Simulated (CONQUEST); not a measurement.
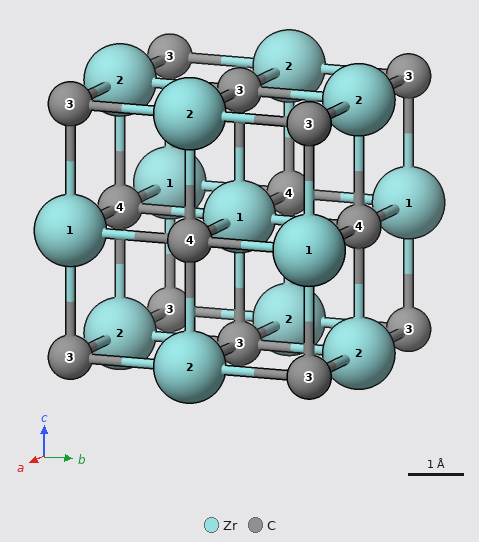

**Figure 1.** The input geometry (ball-and-stick view of the cell 2 times as large as that of the calculation, set on its symmetry axes, seen slightly off an axis; atoms are numbered from 1 in the order of the input).

ZrC: band-structure run

ZrC (4 atoms in the cell), computed with Kohn-Sham DFT of a periodic cell, LDA-VWN, PseudoDojo NC LDA, no spin polarisation (CONQUEST 1.3).

The structure derives from an entry of the Crystallography Open Database.

### Input
```
IO.Title ZrC
IO.Coordinates coords.dat
IO.FractionalAtomicCoords T
IO.Iprint 2
IO.Iprint_init 1
General.NumberOfSpecies 2
General.PseudopotentialType hamann
General.FunctionalType -1007
General.DifferentFunctional T
AtomMove.TypeOfRun static
AtomMove.FullStress T
Grid.GridCutoff 100
DM.SolutionMethod diagon
Diag.MPMesh F
Diag.kT 0.00734986
minE.SCTolerance 1e-6
SC.MaxIters 100
SC.MaxPulay 8
minE.SelfConsistent F
General.LoadRho T
Diag.KspaceLines T
Diag.NumKptLines 9
Diag.NumKpts 8
IO.writeDOS T
%block ChemicalSpeciesLabel
1 91.220 Zr
2 12.010 C
%endblock
%block Diag.KpointLines
0.000000 0.000000 0.000000
0.000000 0.500000 0.000000
0.000000 0.500000 0.000000
0.500000 0.500000 0.000000
0.500000 0.500000 0.000000
0.000000 0.000000 0.000000
0.000000 0.000000 0.000000
0.000000 0.000000 0.500000
0.000000 0.000000 0.500000
0.000000 0.500000 0.500000
0.000000 0.500000 0.500000
0.500000 0.500000 0.500000
0.500000 0.500000 0.500000
0.000000 0.000000 0.500000
0.000000 0.500000 0.000000
0.000000 0.500000 0.500000
0.500000 0.500000 0.000000
0.500000 0.500000 0.500000
%endblock
```

Run as:
```bash
Conquest (self-consistent run, then this one in the same folder)
```

### Output
```
Simulation cell dimensions:     6.3204 a0 x     6.3204 a0 x     8.9384 a0

      Atomic coordinates (a0)
         Atom         X         Y         Z  Species
            1    0.0000    0.0000    4.4692        1
            2    3.1602    3.1602    0.0000        1
            3    0.0000    0.0000    0.0000        2
            4    3.1602    3.1602    4.4692        2
    Using
        This calculation includes non-local pseudopotentials,
         with a maximum core radius of      8.21534024

    Job title: ZrC
    Job to be run: static calculation

    Ground state search:
      Support functions represented with PAO basis
      1:1 PAO to SF mapping
      Non-spin-polarised electrons
      Solving for the K matrix using diagonalisation
      Using Fermi-Dirac smearing

    Integration grid size:     32 x   32 x   48

    Integration grid spacing:  0.198 a0 x 0.198 a0 x 0.186 a0

    Number of species:  2
    --------------------------------------------------------
    |   #  mass (au)  Charge (e)  SF Rad (a0)  NSF  Label  |
    --------------------------------------------------------
    |   1     91.220      12.000        8.493   19  Zr     |
    |   2     12.010       4.000        6.518   13  C      |
    --------------------------------------------------------

    LibXC version:  6. 2. 2
    Using the LDA functional Slater exchange
    Using the LDA functional Vosko, Wilk & Nusair (VWN5)

           radial cut-off to be used is taken to be max PAO cut-off radius for this species:    8.215340

           greatest ang. mom. for making density from PAOs:  2

           radial cut-off to be used is taken to be max PAO cut-off radius for this species:    6.247137

           greatest ang. mom. for making density from PAOs:  2
    Minimum blocs/proc is      768. Maximum blocs/proc is      768
    set_atom_dens: In set_atomic_density, electrons :      32.000000000000
 matrix_size & matrix_size_padH =           64          64

    Screened ion int: energy:     -80.585937885724 Ha

          Harris-Foulkes Energy            :      -113.450116293234260 Ha
          GroundState Energy (E-(1/2)TS)   :      -113.455549809944870 Ha
          Free Energy (E-TS)               :      -113.460983326655466 Ha
          DFT Total Energy                 :      -113.478620067171761 Ha
          Total number of electrons        :        32.000033416071133
      | Number of electrons      =        32.000033
      |* band energy as 2Tr[K.H] =       -30.434619468912992 Ha
      |  screened ion-ion energy =       -80.585937885723837 Ha
      |  Ha correction           =         0.511837964068842 Ha
      |  XC correction           =        -2.941396902666265 Ha
      | GS Energy as E-(1/2)TS   =      -113.455549809944870 Ha
      | Free Energy as E-TS      =      -113.460983326655466 Ha
      |* Harris-Foulkes energy   =      -113.450116293234260 Ha
      |* DFT total energy        =      -113.478620067171761 Ha
      |  estimated accuracy      =         0.028503773937501 Ha
    get_E_and_F: Change in energy during last step of electronic optimisation:  0.00000E+00

    BIBLIOGRAPHY: Please consider citing the following references in the conquest.bib file

    CONQUEST:         Bowler2002pt, Miyazaki2004, Nakata2020
    Basis:            Bowler2019
    DM:               Bowler:2006xr
    Pseudopotentials: Hamann2013, Bowler2019
    XC references from LibXC:
      P. A. M. Dirac.,  Math. Proc. Cambridge Philos. Soc. 26, 376 (1930)

    Warnings written to file Conquest_warnings; please check
```

### File coords.dat
```
    6.3204064840     0.0000000000     0.0000000000
    0.0000000000     6.3204064840     0.0000000000
    0.0000000000     0.0000000000     8.9384045695
4
  0.0000000000   0.0000000000   0.5000000000 1 T T T
  0.5000000000   0.5000000000   0.0000000000 1 T T T
  0.0000000000   0.0000000000   0.0000000000 2 T T T
  0.5000000000   0.5000000000   0.5000000000 2 T T T
```

### Results in brief

| quantity | value |
| --- | --- |
| outcome | converged |
| space group (tolerance 0.01 Å) | Fm-3m (225) |
| electrons treated | 32 |
| Fermi energy of the self-consistent step | −8.045 eV |
| gap on the band path | 0.00 eV |
| hardware | 1 thread of Intel Xeon (Granite Rapids), 16 GiB of memory available, shared host |
| wall time | 8.1 s |
| peak memory | 0.44 GiB |

### Notes

Settings chosen away from the usual ones: SC.MaxPulay set to 8. Further notes kept with the run: read_and_write: Functional in input file differs to pseudopotential but proceeding: -1007 -1012.
